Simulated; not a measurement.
## G0W0 on several functionals: In2O3 (R-3c)

One-shot GW is not self-consistent; how far does the start matter for In2O3 (R-3c)?

Calculated with an electronic-structure code; G0W0 on several functionals, plane waves, PAW.

### Step 1. The structure

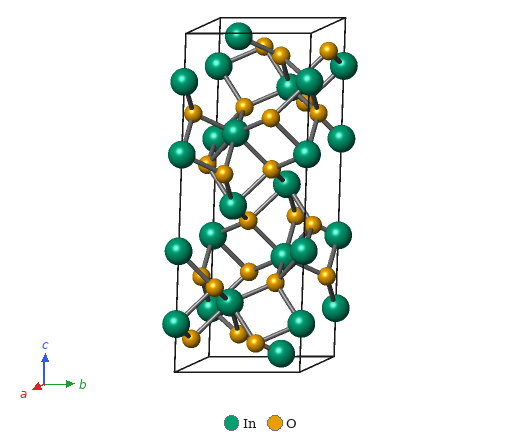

The starting structure, seen slightly off an axis (indium teal, oxygen orange). This picture shows the conventional cell, with its axes. Some periodic images of atoms are drawn too.

The cell and positions come from the Crystallography Open Database and are kept as given unless a step says otherwise. This is not the form that In2O3 usually takes at ambient conditions. The default PAW set here is soft_2. Its files were made with PBE.

### Step 2. G0W0 on LDA

Now the one-shot GW correction: screening in the RPA, then the self-energy of the levels asked for.

This step: G0W0 on LDA, plane waves, PAW.

File input.yaml:

```yaml
crystal:
  lattice:
    - [2.7435, 1.5839604635, 4.8366666667]
    - [-2.7435, 1.5839604635, 4.8366666667]
    - [0.0, -3.167920927, 4.8366666667]
  atoms:
    - { symbol: In, position: [0.35731, 0.35731, 0.35731] }
    - { symbol: In, position: [0.14269, 0.14269, 0.14269] }
    - { symbol: In, position: [0.64269, 0.64269, 0.64269] }
    - { symbol: In, position: [0.85731, 0.85731, 0.85731] }
    - { symbol: O, position: [0.548, 0.952, 0.25] }
    - { symbol: O, position: [0.25, 0.548, 0.952] }
    - { symbol: O, position: [0.952, 0.25, 0.548] }
    - { symbol: O, position: [0.452, 0.048, 0.75] }
    - { symbol: O, position: [0.75, 0.452, 0.048] }
    - { symbol: O, position: [0.048, 0.75, 0.452] }
kpoints:
  mp_grid: { grid: [4, 4, 4] }
hamiltonian:
  xc: lda
scf:
  occupations: { method: fixed }
gw:
  n_empty_bands: 691
  ecut_chi: 180.0
  qp_bands: [v3, c3]
  qp_kpoints: band_edges
  screening: { model: contour_deformation }
```

Launch:

```bash
$ dft run input.yaml --threads 3 --pin off --max-ram 64512MiB --backend cuda --events-out ev --progress --plain --runs-dir out --devices 1 --max-vram 24GiB  # rebuilt from the run's record
```

Numbers of over 12 decimals in the logs are rounded to 6 here.

What it wrote:

```text
GPUs: using 1 of 1 available (devices: 1).
Engine: dft, x86_64-unknown-linux-gnu
Pseudopotentials: kind: paw
Pseudopotential: In, paw, valence charge 13, recommended cutoff 420 eV (normal), In.paw
Pseudopotential: O, paw, valence charge 6, recommended cutoff 420 eV (normal), O.paw
Functional definition: SPW92
  exchange = slater_x
  correlation = pw_c
device memory: the entry about to start is reckoned to put 2.8 GiB on a device that reports 72.4 GiB free (of which the cap on the GPU budget leaves the run 24.0 GiB)
GPU FFT provider: cuFFT
GPU libraries: cuBLAS 13.8.2, cuFFT 12.4.0, cuSOLVER 12.3.4
Crystal: 10 atoms, lattice volume = 126.109 Å³
Basis set: ecut = 420 eV, 2453 PW (Γ)
Bands: 54, of which v1, the nominal top of the filled ones, is band 44 counted from 1 (43 counted from 0)
Symmetry: 12 space group operations
Space group: R-3c (ITA 167), of the structure as read, at distance tolerance 5.0e-5 Å
k-points: 13 of 64
Non-local potential: In, projectors of the file, l = 0: 2, l = 1: 2, l = 2: 2, l = 3: 2
Non-local potential: O, projectors of the file, l = 0: 2, l = 1: 2, l = 2: 1
PAW form: soft (Blöchl's): semilocal exchange-correlation on the pseudo side does not see the compensation charge
PAW frozen core: In, regenerated for the run's functional, and the local potential with it (the file was generated under x = pbe(κ = 0.804, μ = 0.219515), c = pbe(β = 0.066725))
PAW frozen core: O, regenerated for the run's functional, and the local potential with it (the file was generated under x = pbe(κ = 0.804, μ = 0.219515), c = pbe(β = 0.066725))
PAW one-centre angular grid: In, 590 points (default); XC on 64 Gauss nodes
PAW one-centre angular grid: O, 110 points (default); XC on 64 Gauss nodes
Initial density: superposition of atomic densities (neutral atoms: chi_scale 0, normalization atom), corrected by the library's trained network
Initial wavefunctions: pseudopotential atomic-orbital guess
GPU buffer pool allocated for 64000 grid points (all kernels)
GPU transforms: local potential and band sums: pruned to the plane-wave sphere, on 40×40×40
Functional: x = slater, c = lda
SCF iter   1: F=—  HF=-25161.458859 eV  |F-HF|=—  |Δ(HF+E_count)|=         —  Δρ=1.99e-2  dr2=4.21e-1  ethr=1.77e-3  ⟨swp⟩=4.9  Hψ=2474  notcnv=0  defer=100
preconditioner: auto → Resta (q_TF=auto, 2.569 Å⁻¹)  ε∞=4.7  [insulator: Δε(μ)=0.997 eV  Ē_g=16.051 eV  n_scr=32 (ndim 8)  ℏωp=31.0 eV  f_vac=0.019  ε∞_Penn≈4.7]
SCF iter   2: F=—  HF=-25161.342449 eV  |F-HF|=—  |Δ(HF+E_count)|=   1.16e-1  Δρ=5.36e-3  dr2=1.57e-2  ethr=4.78e-4  ⟨swp⟩=2.2  Hψ=1102  notcnv=0  defer=101
SCF iter   3: F=—  HF=-25161.337007 eV  |F-HF|=—  |Δ(HF+E_count)|=   5.44e-3  Δρ=2.13e-3  dr2=3.66e-3  ethr=1.78e-5  ⟨swp⟩=2.0  Hψ=1155  notcnv=0  defer=104
SCF iter   4: F=—  HF=-25161.335790 eV  |F-HF|=—  |Δ(HF+E_count)|=   1.22e-3  Δρ=4.63e-4  dr2=1.81e-4  ethr=4.16e-6  ⟨swp⟩=3.0  Hψ=1187  notcnv=0  defer=104
SCF iter   5: F=—  HF=-25161.335769 eV  |F-HF|=—  |Δ(HF+E_count)|=   2.10e-5  Δρ=7.57e-5  dr2=6.99e-6  ethr=2.05e-7  ⟨swp⟩=1.0  Hψ=638  notcnv=0  defer=64
SCF iter   6: F=—  HF=-25161.335771 eV  |F-HF|=—  |Δ(HF+E_count)|=   1.31e-6  Δρ=1.34e-5  dr2=2.98e-7  ethr=7.95e-9  ⟨swp⟩=2.5  Hψ=1065  notcnv=0  defer=64
SCF iter   7: F=-25161.335771 eV  HF=-25161.335771 eV  |F-HF|=2.91e-10  |Δ(HF+E_count)|=   9.53e-9  Δρ=2.33e-6  dr2=7.72e-9  ethr=1.14e-10  ⟨swp⟩=9.2  Hψ=2435  notcnv=0
SCF 1 converged in 7 iterations: F = -25161.335771 eV  dr2 = 7.72e-9
  greatest PAW one-centre occupation: 0.991 electrons in one spin orbital (limit 2), on the In atom at site 2 (counted from 0), in its partial waves of l = 2
device memory: the entry about to start is reckoned to put 3.6 GiB (of the 3.6 GiB reckoned in all, the device holds 0.1 GiB already) on a device that reports 72.4 GiB free (of which the cap on the GPU budget leaves the run 24.0 GiB)
NSCF: frozen V_eff on 13 k-points
the band table was solved once the SCF had ended and its energy, with any forces and stress, was formed, with the checks that follow a solve (2607 applications of the Hamiltonian). They found nothing against the state; the energy, forces and stress were not computed again (output.eigenvalues in the input reference)
device memory: the entry about to start is reckoned to put 5.6 GiB on a device that reports 72.4 GiB free (of which the cap on the GPU budget leaves the run 24.0 GiB)
NSCF: frozen V_eff on 13 k-points
G₀W₀ screening: q 1/13
[... further progress lines ...]
device memory: the entry about to start is reckoned to put 0.8 GiB on a device that reports 71.9 GiB free (of which the cap on the GPU budget leaves the run 24.0 GiB)
NSCF: frozen V_eff on 1 k-points
device memory: the entry about to start is reckoned to put 0.8 GiB on a device that reports 73.7 GiB free (of which the cap on the GPU budget leaves the run 24.0 GiB)
NSCF: frozen V_eff on 1 k-points
device memory: the entry about to start is reckoned to put 0.8 GiB on a device that reports 74.3 GiB free (of which the cap on the GPU budget leaves the run 24.0 GiB)
NSCF: frozen V_eff on 1 k-points
SCF converged after 7 iterations
Free energy (F): -25161.335771 eV
Harris-Foulkes:  -25161.335771 eV  (|F-HF|=2.91e-10)
Internal energy: -25161.335771 eV  (E = F + TS)
E sigma→0 (E₀):  -25161.335771 eV
Fermi energy:    8.582943 eV
--- Per-component energies (eV) ---
  E_band       = 10.471173
  E_kinetic    = 2029.148682
  E_local      = -5865.990734  (includes V_loc(G=0)·N_el)
  E_nonlocal   = 1796.950456
  E_hartree    = 2238.408411
  E_xc         = -1282.291976
  E_vxc        = -956.594413  (∫ρ·V_xc dr)
  E_paw        = -16968.185707  (= ΣΔE_a)
  E_vpaw       = -1469.873665  (= ΣTr[D̂ρ^β])
  E_aug_tail   = 0.014791  (compensation charges beyond the density's cutoff)
  E_ewald      = -7111.109369
  E_core_change = 1.719675  (= ΣΔE_core)
  E_smearing   = -0.000000  (= −TS)
  E_closure    = -0.000000  (closes the sum)
  Σ components = -25161.335771   (vs F -25161.335771, Δ=0.00e0)
--- Band table (eV; the first three rows and the last of 13) ---
  k-point 0: bands = [... 40 lower, 8.3119, 8.3119, 8.5433, 8.5433, 9.7670, 13.9976, 14.6637, 15.7476, ... 6 higher]
  k-point 1: bands = [... 40 lower, 8.1759, 8.1848, 8.4155, 8.5829, 11.3606, 14.4073, 14.5204, 15.1499, ... 6 higher]
  k-point 2: bands = [... 40 lower, 7.8119, 7.8119, 8.5250, 8.5250, 13.4488, 13.4488, 14.3145, 14.3145, ... 6 higher]
  k-point 12: bands = [... 40 lower, 8.3946, 8.3946, 8.3946, 8.3946, 12.8990, 12.8990, 15.5984, 15.5984, ... 6 higher]
--- G₀W₀: contour deformation, 7 samples at zero and on the imaginary axis and 3 off it, 64 q-points, 691 empty bands' worth ---
  eigenvalues of the whole cell's RPA ε∞ on this k-mesh (on a slab, of 1 + 4πα/V) = 5.1829, 5.3191, 5.3191; static W/v taken at q = 0 is 0.189569
  bands read: the sum over 735 bands ends inside a degenerate multiplet in 4 slots, whose members it reads at an even weight; the widest, k=12: bands 733 to 736 (counted from 1) at 3/4 each
  gw.qp_kpoints: band_edges: 13 of 13 stored k-points solved, in 1 pass; an edge of the gap read off the rows below is read off those points alone
  `?` marks the rows in doubt; gw_qp.tsv's column doubts and the gw_qp event give each row's grounds
    ik  band        ε_KS         Σx   Σc(E_QP)       V_xc       Z   E_QP_lin       E_QP  E_QP is
     0    42      8.3119   -26.5037     4.4124   -21.4888  0.7324     7.7001     7.7094  root
     0    43      8.5433   -27.5356     4.1919   -22.7339  0.7398     7.9248     7.9337  root
     0    44      8.5433   -27.5356     4.1919   -22.7339  0.7398     7.9248     7.9337  root
     0    45      9.7670   -12.6718    -3.4264   -16.7627  0.8113    10.4382    10.4315  root
     0    46     13.9976    -9.3757    -4.5794   -14.8914  0.8047    14.9560    14.9339  root
     0    47     14.6637   -13.1481    -4.8579   -19.1819  0.7842    15.9001    15.8396  root
     1    42      8.1848   -26.8650     4.1947   -22.0560  0.7377     7.5610     7.5705  root
     1    43      8.4155   -26.6406     4.5057   -21.5208  0.7312     7.7918     7.8015  root
     1    44      8.5829   -26.8463     4.4806   -21.7580  0.7324     7.9661     7.9754  root
     1    45     11.3606   -14.5901    -3.1158   -18.4499  0.7903    12.1144    12.1045  root
     1    46     14.4073   -12.6673    -4.7398   -18.5312  0.7894    15.5759    15.5313  root
     1    47     14.5204   -11.5653    -4.6850   -17.3058  0.7854    15.6113    15.5758  root
     2    42      7.8119   -26.2554     4.3089   -21.3330  0.7321     7.1881     7.1985  root
     2    43      8.5250   -26.8576     4.4615   -21.7827  0.7328     7.9022     7.9117  root
     2    44      8.5250   -26.8576     4.4615   -21.7827  0.7328     7.9022     7.9117  root
     2    45     13.4488   -13.9135    -4.0623   -18.9532  0.7778    14.4535    14.4263  root
     2    46     13.4488   -13.9135    -4.0623   -18.9532  0.7778    14.4535    14.4263  root
     2    47     14.3145   -11.8025    -4.6902   -17.5520  0.7928    15.4081    15.3738  root
     3    42      8.2845   -26.9422     4.3255   -21.9922  0.7357     7.6502     7.6602  root
     3    43      8.3355   -26.4388     4.5494   -21.2631  0.7301     7.6989     7.7091  root
     3    44      8.5214   -27.2903     4.2519   -22.4413  0.7376     7.9158     7.9244  root
     3    45     11.6745   -14.7220    -3.1827   -18.6759  0.7877    12.4570    12.4458  root
     3    46     14.4816   -12.7866    -4.7667   -18.6830  0.7873    15.6571    15.6112  root
     3    47     14.5422   -11.5774    -4.6655   -17.2922  0.7844    15.6268    15.5915  root
[...]
11    45     14.0468   -13.6227    -4.4156   -19.0890  0.7776    15.1283    15.0974  root
    11    46     14.0468   -13.6227    -4.4156   -19.0890  0.7776    15.1283    15.0974  root
    11    47     14.4175   -12.9056    -4.5299   -18.4882  0.7761    15.5039    15.4701  root
    12    42      8.3946   -26.8800     4.3611   -21.9071  0.7342     7.7736     7.7829  root
    12    43      8.3946   -26.8800     4.3611   -21.9071  0.7342     7.7736     7.7829  root
    12    44      8.3946   -26.8800     4.3611   -21.9071  0.7342     7.7736     7.7829  root
    12    45     12.8990   -13.4434    -3.8344   -18.1731  0.7851    13.8151    13.7944  root
    12    46     12.8990   -13.4434    -3.8344   -18.1731  0.7851    13.8151    13.7944  root
    12    47     15.5984   -13.3819    -5.2398   -19.8692  0.7664    16.8992    16.8459  root ?
```

Elapsed: 37 s, on 1 × NVIDIA H100 80GB HBM3 (shared by 3 runs) with 3 threads of AMD EPYC 7R13 (Zen 3), shared host; peak memory 2.9 GiB.

Numbers from this step:

- bands summed: 735
- RPA ε∞ on this mesh (eigenvalues): 5.183, 5.319, 5.319
- plane waves in the screening matrix: 683
- q-points in the mesh: 64
- G0W0 gap on the mesh: 2.456 eV
- k of the valence top: 0, 0, 0.25
- k of the conduction bottom: 0, 0, 0
- starting gap on the mesh: 1.184 eV
- Z at the valence top: 0.7324
- Z at the conduction bottom: 0.8113
- least direct G0W0 gap on the computed points: 2.498 eV

The gap on the mesh goes from 1.18 eV to 2.46 eV, a correction of +1.27 eV. Between the two edge states, bare exchange in place of the xc potential would open the gap by 9.18 eV, and correlation takes back 7.91 eV.

[end of part 1 of 2]

[Paths, hosts, dates, memory and timing lines, banners, echoed tables and standing remarks are left out of the program output.]

[Logs are printed without paths, hosts, clocks, repeated set-up lines and the standing remarks that a program may print on its own settings, such as how far it seeks lower states.]

[Runs of the session that timed out or met a known fault of the program may be left out.]

[Cells called generated may have been cut or substituted from an entry of the Crystallography Open Database or the Materials Project.]

[Hosts, paths, dates, database ids (printed as entryN), source tags and the programs' standing remarks are cut or masked in the printed files.]
